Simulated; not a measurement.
**Which way do the moments of FeI2 point?**

Aim: the direction that the moments of FeI2 prefer, and how far the answer is converged.

Main program and level: unnamed code; PBEsol; plane-wave spin-polarised DFT, collinear, default PAW files, self-consistent single point.

In doubt: warnings of the run leave room for a lower electronic state (in some of the runs), so energies may not be the lowest and differences between runs may mislead.

### 1. The starting structure

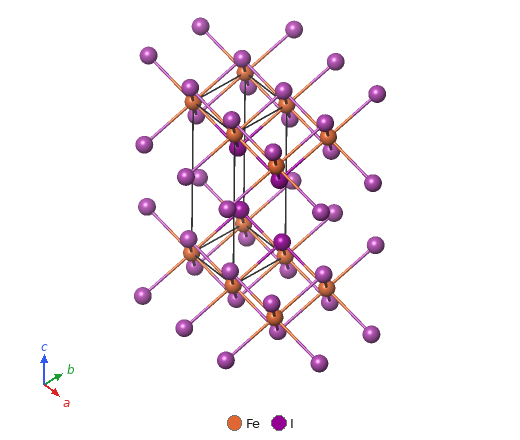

The cell as given, slightly off an axis (iron orange, iodine purple). 2×1×1 cells are drawn. Some periodic images of atoms are drawn too.

### 2. Self-consistent state

The anisotropy is taken about the ferromagnetic state from the start «ferro +», the lowest with moments of 2 typed orders that finished; other orders were not tried. Wavevectors q are in fractions of the reciprocal vectors of the smallest cell of the crystal, not of the conventional one.

The input, input.yaml:

```yaml
crystal:
  lattice:
    - [4.0375650635, 0.0, 0.0]
    - [-2.0187825317, 3.4966339144, 0.0]
    - [0.0, 0.0, 7.04060131]
  atoms:
    - { symbol: Fe, position: [0.0, 0.0, 0.0], spin: 4.0 }
    - { symbol: I, position: [0.33333333, 0.66666667, 0.2271585] }
    - { symbol: I, position: [0.66666667, 0.33333333, 0.7728415] }
magnetization:
  spin_polarized: true
kpoints:
  mp_grid: { grid: [10, 10, 6] }
hamiltonian:
  xc: pbesol
scf:
  occupations: { method: fermi_dirac, width: 0.05 }
checkpoint:
  write: ground.run
  compress: false
  write_wavefunctions: false
  write_every: 100000
```

On the command line:

```sh
dft run input.yaml --threads 4 --pin off --max-ram 8192MiB --backend cpu --events-out ev --progress --plain --runs-dir out
```

Numbers of over 12 decimals in the logs are rounded to 6 here.

The program printed:

```text
Engine: dft, x86_64-unknown-linux-gnu
Pseudopotentials: kind: paw
Pseudopotential: Fe, paw, valence charge 16, recommended cutoff 420 eV (normal), Fe.paw
Pseudopotential: I, paw, valence charge 17, recommended cutoff 420 eV (normal), I.paw
Functional definition: PBEsol
  exchange = pbesol_x
  correlation = pbesol_c
Crystal: 3 atoms, lattice volume = 99.398 Å³
Basis set: ecut = 420 eV, 1955 PW (Γ)
Bands: 33, of which v1, the nominal top of the filled ones, is band 25 counted from 1 (24 counted from 0)
Symmetry: 12 space group operations
Space group: P-3m1 (ITA 164), of the structure as read, at distance tolerance 4.6e-5 Å
Magnetic group: BNS 164.85 (UNI 1315), of the structure as read, at distance tolerance 4.6e-5 Å
k-points: 72 of 600
Non-local potential: Fe, projectors of the file, l = 0: 3, l = 1: 2, l = 2: 3, l = 3: 1
Non-local potential: I, projectors of the file, l = 0: 2, l = 1: 2, l = 2: 2, l = 3: 2
PAW form: soft (Blöchl's): semilocal exchange-correlation on the pseudo side does not see the compensation charge
PAW frozen core: Fe, regenerated for the run's functional, and the local potential with it (the file was generated under x = pbe(κ = 0.804, μ = 0.219515), c = pbe(β = 0.066725))
PAW frozen core: I, regenerated for the run's functional, and the local potential with it (the file was generated under x = pbe(κ = 0.804, μ = 0.219515), c = pbe(β = 0.066725))
PAW one-centre angular grid: Fe, 590 points (default); XC on 64 Gauss nodes
PAW one-centre angular grid: I, 590 points (default); XC on 64 Gauss nodes
Initial density: superposition of atomic densities (chi_scale 0.1, normalization cell, long waves kept (reshape's long-wave potential 0.12 eV rms))
Starting moments: Σ|m| = 4 μB on 1 of 3 sites
Initial wavefunctions: pseudopotential atomic-orbital guess
Functional: x = pbesol(κ = 0.804, μ = 0.123457), c = pbesol(β = 0.046)
SCF iter   1: F=—  HF=-19313.630290 eV  |F-HF|=—  |Δ(HF+E_count)|=         —  Δρ=7.41e-2 (↑1.72e-2 ↓7.41e-2)  dr2=1.30e1  dr2_m=9.06e-1  M=3.208 μB ∫|m|=3.211 μB  β_m=0.30  ethr=3.10e-3  ⟨swp⟩=7.9  Hψ=21907  notcnv=0  defer=3
Mixer restart at iter 1: flushing history
preconditioner: auto → Kerker (q_TF=auto, 2.433 Å⁻¹)  [metal: Δε(μ)=0.000 eV  Ē_g=8.949 eV  σ=0.050 eV  W_gap=0.00  n_scr=22 (ndim 8)  ℏωp=17.5 eV  f_vac=0.145  D(μ)=8.56/eV (n_scr^D=98)]
spin=Collinear: Kerker preconditioning applied to the charge; magnetization (m = ρ↑ − ρ↓) channel mixes plain (no charge-response kernel on spin).
SCF iter   2: F=—  HF=-19313.876250 eV  |F-HF|=—  |Δ(HF+E_count)|=   2.46e-1  Δρ=2.09e-2 (↑1.06e-2 ↓2.09e-2)  dr2=2.68e0  dr2_m=7.07e-2  M=3.828 μB ∫|m|=3.833 μB  β_m=0.35  ethr=3.10e-3  ⟨swp⟩=3.1  Hψ=11129  notcnv=0  defer=198
SCF iter   3: F=—  HF=-19313.714199 eV  |F-HF|=—  |Δ(HF+E_count)|=   1.62e-1  Δρ=1.12e-2 (↑7.18e-3 ↓1.12e-2)  dr2=1.15e0  dr2_m=1.25e-2  M=3.969 μB ∫|m|=3.974 μB  β_m=0.51  ethr=3.10e-3  ⟨swp⟩=2.5  Hψ=6806  notcnv=0  defer=198
SCF iter   4: F=—  HF=-19313.490249 eV  |F-HF|=—  |Δ(HF+E_count)|=   2.24e-1  Δρ=7.04e-3 (↑2.97e-3 ↓7.04e-3)  dr2=1.44e-1  dr2_m=6.36e-3  M=4.000 μB ∫|m|=4.014 μB  β_m=0.74  ethr=2.31e-3  ⟨swp⟩=3.0  Hψ=6889  notcnv=0  defer=198
SCF iter   5: F=—  HF=-19313.518338 eV  |F-HF|=—  |Δ(HF+E_count)|=         —  Δρ=4.61e-3 (↑2.57e-3 ↓4.61e-3)  dr2=3.83e-2  dr2_m=9.47e-3  M=4.000 μB ∫|m|=4.015 μB  β_m=0.74  ethr=2.88e-4  ⟨swp⟩=2.6  Hψ=7692  notcnv=0  defer=189
Mixer restart at iter 5: flushing history
SCF iter   6: F=—  HF=-19313.518523 eV  |F-HF|=—  |Δ(HF+E_count)|=   1.85e-4  Δρ=2.13e-3 (↑2.13e-3 ↓1.36e-3)  dr2=1.75e-2  dr2_m=1.50e-3  M=4.000 μB ∫|m|=4.015 μB  β_m=0.87  ethr=7.66e-5  ⟨swp⟩=2.0  Hψ=6403  notcnv=0  defer=189
SCF iter   7: F=—  HF=-19313.519125 eV  |F-HF|=—  |Δ(HF+E_count)|=   6.01e-4  Δρ=1.61e-3 (↑1.61e-3 ↓1.19e-3)  dr2=1.03e-2  dr2_m=6.44e-5  M=4.000 μB ∫|m|=4.015 μB  β_m=0.73  ethr=3.51e-5  ⟨swp⟩=2.0  Hψ=9150  notcnv=0  defer=189
SCF iter   8: F=—  HF=-19313.517370 eV  |F-HF|=—  |Δ(HF+E_count)|=   1.75e-3  Δρ=9.74e-4 (↑4.91e-4 ↓9.74e-4)  dr2=6.49e-3  dr2_m=8.40e-5  M=4.000 μB ∫|m|=4.015 μB  β_m=0.87  ethr=2.06e-5  ⟨swp⟩=2.0  Hψ=9208  notcnv=0  defer=189
SCF iter   9: F=—  HF=-19313.517573 eV  |F-HF|=—  |Δ(HF+E_count)|=   2.02e-4  Δρ=2.96e-4 (↑2.01e-4 ↓2.96e-4)  dr2=1.22e-3  dr2_m=1.20e-5  M=4.000 μB ∫|m|=4.015 μB  β_m=0.93  ethr=1.30e-5  ⟨swp⟩=2.0  Hψ=6428  notcnv=0  defer=189
SCF iter  10: F=—  HF=-19313.517794 eV  |F-HF|=—  |Δ(HF+E_count)|=   2.21e-4  Δρ=2.27e-4 (↑6.75e-5 ↓2.27e-4)  dr2=1.13e-4  dr2_m=8.82e-6  M=4.000 μB ∫|m|=4.015 μB  β_m=0.97  ethr=2.44e-6  ⟨swp⟩=2.0  Hψ=6031  notcnv=0  defer=189
SCF iter  11: F=—  HF=-19313.517826 eV  |F-HF|=—  |Δ(HF+E_count)|=   3.23e-5  Δρ=4.32e-5 (↑2.83e-5 ↓4.32e-5)  dr2=5.63e-6  dr2_m=1.92e-7  M=4.000 μB ∫|m|=4.015 μB  β_m=0.98  ethr=2.27e-7  ⟨swp⟩=2.0  Hψ=6068  notcnv=0  defer=189
SCF iter  12: F=—  HF=-19313.517832 eV  |F-HF|=—  |Δ(HF+E_count)|=   6.24e-6  Δρ=1.82e-5 (↑1.18e-5 ↓1.82e-5)  dr2=1.06e-6  dr2_m=5.40e-8  M=4.000 μB ∫|m|=4.015 μB  β_m=0.99  ethr=1.13e-8  ⟨swp⟩=2.0  Hψ=7226  notcnv=0  defer=190
SCF iter  13: F=—  HF=-19313.517834 eV  |F-HF|=—  |Δ(HF+E_count)|=   1.71e-6  Δρ=5.29e-6 (↑4.23e-6 ↓5.29e-6)  dr2=1.05e-7  dr2_m=4.21e-9  M=4.000 μB ∫|m|=4.015 μB  β_m=1.00  ethr=2.13e-9  ⟨swp⟩=2.7  Hψ=7773  notcnv=0  defer=190
SCF iter  14: F=-19313.517834 eV  HF=-19313.517834 eV  |F-HF|=2.18e-9  |Δ(HF+E_count)|=   2.33e-7  Δρ=3.09e-6 (↑1.33e-6 ↓3.09e-6)  dr2=2.21e-8  dr2_m=1.09e-9  M=4.000 μB ∫|m|=4.015 μB  ethr=2.00e-10  ⟨swp⟩=1.0  Hψ=11572  notcnv=0
SCF 1 converged in 14 iterations: F = -19313.517834 eV  dr2 = 2.21e-8
[...]
SCF converged after 14 iterations
Magnetization: 4.0000 μB (27.0000 up, 23.0000 down)
Absolute magnetization: 4.0158 μB (∫|ρ↑−ρ↓|, with the PAW one-centre terms)
Spin contamination: 0.0202 ħ² per cell (⟨S²⟩ above its minimum at these occupations)
Per-site moments (μB) at R_I (Å): [(3.436783, 1.166131), (0.160591, 1.166131), (0.160591, 1.166131)]
Free energy (F): -19313.517834 eV
Harris-Foulkes:  -19313.517834 eV  (|F-HF|=2.18e-9)
Internal energy: -19313.490818 eV  (E = F + TS)
E sigma→0 (E₀):  -19313.504326 eV
Entropy (-TS):   -0.027017 eV (-9.006 meV/atom)
Fermi energy:    7.044208 eV
--- Per-component energies (eV) ---
  E_band       = -1147.732695
  E_kinetic    = 718.715614
  E_local      = -8006.804755  (includes V_loc(G=0)·N_el)
  E_nonlocal   = 53.970531
  E_hartree    = 3813.703238
  E_xc         = -366.342723
  E_vxc        = -401.499764  (∫ρ·V_xc dr)
  E_paw        = -10813.515306  (= ΣΔE_a)
  E_vpaw       = -1139.530269  (= ΣTr[D̂ρ^β])
  E_aug_tail   = 0.000956  (compensation charges beyond the density's cutoff)
  E_ewald      = -4714.221859
  E_core_change = 1.003486  (= ΣΔE_core)
  E_smearing   = -0.027017  (= −TS)
  E_closure    = -0.000000  (closes the sum)
  Σ components = -19313.517834   (vs F -19313.517834, Δ=0.00e0)
```

Wall time 14 s (4 threads of Intel Xeon Platinum 8259CL at 2.50GHz (Skylake/Cascade Lake), shared host); peak memory 0.83 GiB.

In the SCF lines HF is the Harris–Foulkes energy and dr2 the Hartree energy of the density residual, in eV; the loop may stop once dr2 is under the threshold and the program's other checks hold. Hψ counts applications of the Hamiltonian.

Site moment by atom:

| atom | site moment (μB) |
| --- | --- |
| Fe1 | 3.44 |
| I2 | 0.16 |
| I3 | 0.16 |

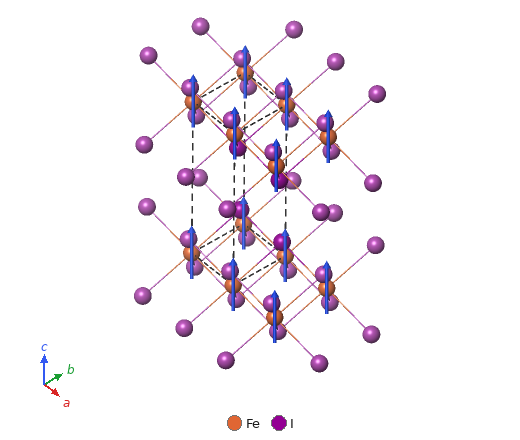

Site moment as arrows, the longest 3.44 μB. Up and down stand for the sign. Arrows give size and sign along the axis of quantisation, drawn up and down the page. 2×1×1 cells are drawn. Some periodic images of atoms are drawn too.

### 3. Anisotropy on a 10×10×6 mesh

Without spin–orbit coupling the computed energy does not depend on the moments' direction. This run adds it in second variation and turns the moments along several directions.

The input, input.yaml:

```yaml
crystal:
  lattice:
    - [4.0375650635, 0.0, 0.0]
    - [-2.0187825317, 3.4966339144, 0.0]
    - [0.0, 0.0, 7.04060131]
  atoms:
    - { symbol: Fe, position: [0.0, 0.0, 0.0], spin: 3.4 }
    - { symbol: I, position: [0.33333333, 0.66666667, 0.2271585] }
    - { symbol: I, position: [0.66666667, 0.33333333, 0.7728415] }
magnetization:
  spin_polarized: true
kpoints:
  mp_grid: { grid: [10, 10, 6] }
hamiltonian:
  xc: pbesol
scf:
  occupations: { method: fermi_dirac, width: 0.05 }
  lower_state_search: "off"
output:
  eigenstates:
    nscf_kmesh: { grid: [10, 10, 6] }
    top_band: c50
    magnetocrystalline_anisotropy: {}
checkpoint:
  read: ground.run
```

The program printed:

```text
Warning: checkpoint.read: spin seed differs: saved …, current …; the loaded state replaces the seed-built initial guess (but the starting_ns of a DFT+U solve that opens without the state's occupation matrices), so the run may converge into the producing seed's basin, or, where the symmetry group that follows from this deck's starting moments and starting_ns does not hold the saved magnetisation, lose that magnetisation at its first build. Where atoms have moved since the state was saved, this difference can also decide whether moments are moved with them. A self-consistent run of this deck without the state starts from its starting moments and, under a DFT+U term, its starting_ns
[...]
Crystal: 3 atoms, lattice volume = 99.398 Å³
Basis set: ecut = 420 eV, 1955 PW (Γ)
Bands: 33, of which v1, the nominal top of the filled ones, is band 25 counted from 1 (24 counted from 0)
[... 1 set-up line left out ...]
[...]
k-points: 72 of 600
[...]
Stability of the state it starts from, as read at its close in the collinear treatment: not read negative (Ritz values of 1 − χ₀K, real part plus size of imaginary part, from 0.72 to 1.1, by its mixing steps under the symmetry group of the SCF that read it); its run was given moments
Starting moments: Σ|m| = 3.4 μB on 1 of 3 sites; this step starts from the density that it was given
[...]
iter 1 solved again at ethr=5.77e-7 eV; its pass at ethr=3.10e-3 eV (dr2=2.88e-4 eV) is discarded
SCF iter   1: F=—  HF=-19313.517834 eV  |F-HF|=—  |Δ(HF+E_count)|=         —  Δρ=3.20e-6 (↑1.07e-6 ↓3.20e-6)  dr2=2.19e-8  dr2_m=1.55e-9  M=4.000 μB ∫|m|=4.015 μB  β_m=0.30  ethr=5.77e-7  ⟨swp⟩=3.0  Hψ=34472  notcnv=0
eigensolver tolerance schedule: the retry pair's looser diagonalisation over-reported the residual by 13193.38 of it (diagonalisation noise at an unbounded share of the residual, at the tolerance the schedule requests for it); recorded, not acted on — ethr = c·dr2/N_el stays at c = 1.0e-1
[...]
SCF iter   2: F=—  HF=-19313.517834 eV  |F-HF|=—  |Δ(HF+E_count)|=   7.01e-7  Δρ=2.20e-6 (↑1.23e-6 ↓2.20e-6)  dr2=1.68e-8  dr2_m=3.44e-10  M=4.000 μB ∫|m|=4.015 μB  β_m=0.26  ethr=4.37e-11  ⟨swp⟩=7.5  Hψ=18156  notcnv=0
SCF iter   3: F=-19313.517834 eV  HF=-19313.517834 eV  |F-HF|=5.81e-9  |Δ(HF+E_count)|=  5.02e-10  Δρ=1.17e-6 (↑6.51e-7 ↓1.17e-6)  dr2=3.79e-9  dr2_m=1.72e-10  M=4.000 μB ∫|m|=4.015 μB  ethr=3.36e-11  ⟨swp⟩=1.0  Hψ=10771  notcnv=0
SCF 1 converged in 3 iterations: F = -19313.517834 eV  dr2 = 3.79e-9
[...]
NSCF: frozen V_eff on 72 k-points
Magnetocrystalline anisotropy: 0 of 72 k-points coupled
Magnetocrystalline anisotropy: 64 of 72 k-points coupled
Magnetocrystalline anisotropy: 72 of 72 k-points coupled
SCF converged after 3 iterations
Magnetization: 4.0000 μB (27.0000 up, 23.0000 down)
Absolute magnetization: 4.0158 μB (∫|ρ↑−ρ↓|, with the PAW one-centre terms)
[...]
Per-site moments (μB) at R_I (Å): [(3.436770, 1.166131), (0.160596, 1.166131), (0.160596, 1.166131)]
Free energy (F): -19313.517834 eV
[...]
Internal energy: -19313.490817 eV  (E = F + TS)
E sigma→0 (E₀):  -19313.504326 eV
Entropy (-TS):   -0.027017 eV (-9.006 meV/atom)
Fermi energy:    7.044148 eV
[...]
--- Band table (eV; the first three rows and the last of 144) ---
  k-point 0 ↑: bands = [... 21 lower, 4.0265, 5.5747, 5.7524, 5.7524, 6.5680, 6.5680, 9.6816, 10.7469, ... 4 higher]
  k-point 1 ↑: bands = [... 21 lower, 4.0282, 5.2959, 5.7370, 5.7370, 6.5858, 6.5858, 9.9736, 10.7716, ... 4 higher]
  k-point 2 ↑: bands = [... 21 lower, 4.0736, 4.7312, 5.7079, 5.7079, 6.6199, 6.6199, 10.5337, 10.8235, ... 4 higher]
  k-point 71 ↓: bands = [... 21 lower, 4.7190, 7.1595, 7.1696, 7.2755, 8.1390, 8.3088, 11.3548, 11.9897, ... 4 higher]
```

The job ended after 45 s (4 threads; peak memory 0.99 GiB; 2.9 min of CPU time).

Read from the output:

```
free energy               : -19313.5178 eV
magnetization             : 4 μB
symmetry operations       : 12
final state               : ferromagnetic
kernel scale              : 1.015
Goldstone residual        : 0.01344
uniaxial constants K1, K2 : 0.1378, -0.01138 meV
K1, K2 by tetrahedra      : 0.1243, 0.01429 meV
```

Force theorem, second variation; meV a cell from the first direction. Anisotropy, by row:

| x | y | z | energy (meV) | energy tetrahedra (meV) | beyond first order (meV) | spread (meV) | spread tetrahedra (meV) | on atom Fe1 (meV) | on atom I2 (meV) | on atom I3 (meV) |
| --- | --- | --- | --- | --- | --- | --- | --- | --- | --- | --- |
| 0 | 0 | 1 | 0 | 0 | 0.001452 | 0 | 0 | 0 | 0 | 0 |
| 1 | 0 | 0 | 0.1265 | 0.1385 | 0.002439 | 0.7994 | 1.269 | 0.2122 | -0.009188 | -0.009188 |
| 0.866 | 0.5 | 0 | 0.1264 | 0.1386 | 0.002448 | 0.7998 | 1.27 | 0.2121 | -0.009192 | -0.009192 |
| 0.7071 | 0 | 0.7071 | 0.06606 | 0.0657 | 0.00176 | 0.4876 | 0.7216 | 0.1122 | 0.003364 | 0.003364 |
| 0.6124 | 0.3535 | 0.7071 | 0.06922 | 0.06792 | 0.001881 | 0.5179 | 0.7501 | 0.1097 | 0.00769 | 0.00769 |

Energies count from the first direction. The columns «spread» are the scatter between sub-meshes. A cell here is the cell of the run, with 3 atoms. «Beyond first order» is the run's estimate of what its approximation leaves out. The last columns give the parts found on single atoms, which need not add up to the whole.

The directions spread over 0.126 meV a cell, the easiest of those tried, (0.00, 0.00, 1.00), lying 0° from the conventional c axis. The largest of the run's measures of uncertainty (scatter between sub-meshes where computed, gap between the sums, terms beyond first order) is 1.27 meV.

### 4. Anisotropy on a 12×12×6 mesh

Differences of this size are sensitive to the sampling, so the pass is repeated on another mesh.

Changes to input.yaml since step 3:

```diff
@@ -20,3 +20,3 @@
   eigenstates:
-    nscf_kmesh: { grid: [10, 10, 6] }
+    nscf_kmesh: { grid: [12, 12, 6] }
     top_band: c50
```

The program printed:

```text
[...]
Crystal: 3 atoms, lattice volume = 99.398 Å³
Basis set: ecut = 420 eV, 1955 PW (Γ)
Bands: 33, of which v1, the nominal top of the filled ones, is band 25 counted from 1 (24 counted from 0)
[... 1 set-up line left out ...]
[...]
k-points: 72 of 600
[...]
SCF iter   3: F=-19313.517834 eV  HF=-19313.517834 eV  |F-HF|=5.81e-9  |Δ(HF+E_count)|=  5.02e-10  Δρ=1.17e-6 (↑6.51e-7 ↓1.17e-6)  dr2=3.79e-9  dr2_m=1.72e-10  M=4.000 μB ∫|m|=4.015 μB  ethr=3.36e-11  ⟨swp⟩=1.0  Hψ=10771  notcnv=0
SCF 1 converged in 3 iterations: F = -19313.517834 eV  dr2 = 3.79e-9
[...]
Magnetocrystalline anisotropy: 0 of 100 k-points coupled
Magnetocrystalline anisotropy: 64 of 100 k-points coupled
Magnetocrystalline anisotropy: 100 of 100 k-points coupled
SCF converged after 3 iterations
Magnetization: 4.0000 μB (27.0000 up, 23.0000 down)
Absolute magnetization: 4.0158 μB (∫|ρ↑−ρ↓|, with the PAW one-centre terms)
[...]
Per-site moments (μB) at R_I (Å): [(3.436770, 1.166131), (0.160596, 1.166131), (0.160596, 1.166131)]
Free energy (F): -19313.517834 eV
[...]
Internal energy: -19313.490817 eV  (E = F + TS)
E sigma→0 (E₀):  -19313.504326 eV
Entropy (-TS):   -0.027017 eV (-9.006 meV/atom)
Fermi energy:    7.044148 eV
[...]
--- Band table (eV; the first three rows and the last of 144) ---
  k-point 0 ↑: bands = [... 21 lower, 4.0265, 5.5747, 5.7524, 5.7524, 6.5680, 6.5680, 9.6816, 10.7469, ... 4 higher]
  k-point 1 ↑: bands = [... 21 lower, 4.0282, 5.2959, 5.7370, 5.7370, 6.5858, 6.5858, 9.9736, 10.7716, ... 4 higher]
  k-point 2 ↑: bands = [... 21 lower, 4.0736, 4.7312, 5.7079, 5.7079, 6.6199, 6.6199, 10.5337, 10.8235, ... 4 higher]
  k-point 71 ↓: bands = [... 21 lower, 4.7190, 7.1595, 7.1696, 7.2755, 8.1390, 8.3088, 11.3548, 11.9897, ... 4 higher]
```

Elapsed: 50 s, on 4 threads; peak memory 1.1 GiB; 3.2 min of CPU time.

Read from the output:

| Quantity | Value |
| --- | --- |
| free energy | -19313.5178 eV |
| magnetization | 4 μB |
| symmetry operations | 12 |
| final state | ferromagnetic |
| kernel scale | 1.015 |
| Goldstone residual | 0.01354 |
| uniaxial constants K1, K2 | 0.1193, -7.64e-4 meV |
| K1, K2 by tetrahedra | 0.1414, 0.04687 meV |

Force theorem, second variation; meV a cell from the first direction. Anisotropy, by row:

| x | y | z | energy (meV) | energy tetrahedra (meV) | beyond first order (meV) | spread (meV) | spread tetrahedra (meV) | on atom Fe1 (meV) | on atom I2 (meV) | on atom I3 (meV) |
| --- | --- | --- | --- | --- | --- | --- | --- | --- | --- | --- |
| 0 | 0 | 1 | 0 | 0 | 0.001445 | 0 | 0 | 0 | 0 | 0 |
| 1 | 0 | 0 | 0.1186 | 0.1881 | 0.002457 | 0.09658 | 0.1918 | 0.2143 | -0.02148 | -0.02148 |
| 0.866 | 0.5 | 0 | 0.1186 | 0.1884 | 0.002466 | 0.09663 | 0.1959 | 0.2142 | -0.02148 | -0.02148 |
| 0.7071 | 0 | 0.7071 | 0.05947 | 0.08239 | 0.001769 | 0.1663 | 0.3701 | 0.1134 | -0.007434 | -0.007434 |
| 0.6124 | 0.3535 | 0.7071 | 0.06265 | 0.08691 | 0.001887 | 0.1624 | 0.2942 | 0.111 | -0.003139 | -0.003139 |

The directions spread over 0.119 meV a cell, the easiest of those tried, (0.00, 0.00, 1.00), lying 0° from the conventional c axis. The largest of the run's measures of uncertainty (scatter between sub-meshes where computed, gap between the sums, terms beyond first order) is 0.370 meV.

### 5. The meshes together

| mesh | range of energies (meV a cell) | easiest, from c (°) | time |
| --- | --- | --- | --- |
| 10×10×6 | 0.126 | 0 | 45 s |
| 12×12×6 | 0.119 | 0 | 50 s |

### 6. Summary of results

- easiest direction tried: (0.00, 0.00, 1.00)
- angle of the lowest from c: 0°
- spread of the directions' energies: 0.119 meV a cell

What this shows: On the finest mesh the easiest of the directions tried lies 0° from the c axis, and turning to the hardest one tried costs 0.119 meV a cell of 3 atoms; the run's largest measure of uncertainty is 0.370 meV. Between the last two meshes the direction of the smeared sum stays and the size goes from 0.126 to 0.119 meV. Both sums on all meshes give this direction, though the scatter between sub-meshes is large.

To bear in mind: The anisotropy is in doubt by the run's own indicators. The anisotropy from dipole–dipole forces, which matters for large moments, is not included. The cell is a computed entry of a database, at its computed volume; whether it is the phase that this substance takes at low temperature was not checked, so the results belong to this structure alone. This state has no gap, for one spin at least. Whether the real crystal is a metal was not checked: correlation or a distortion that this level or cell lacks can open a gap in such compounds.

[Logs and program files are shortened in this print: banners, set-up blocks, solver, clock and traceback lines can be left out without a mark of their own.]

[Logs are printed without paths, hosts, clocks, repeated set-up lines and the standing remarks that a program may print on its own settings, such as how far it seeks lower states.]

[Hosts, paths, dates, database ids (printed as entryN), source tags and the programs' standing remarks are cut or masked in the printed files.]

[Where a cell is said to come from a database of computed structures, the database is the Materials Project.]
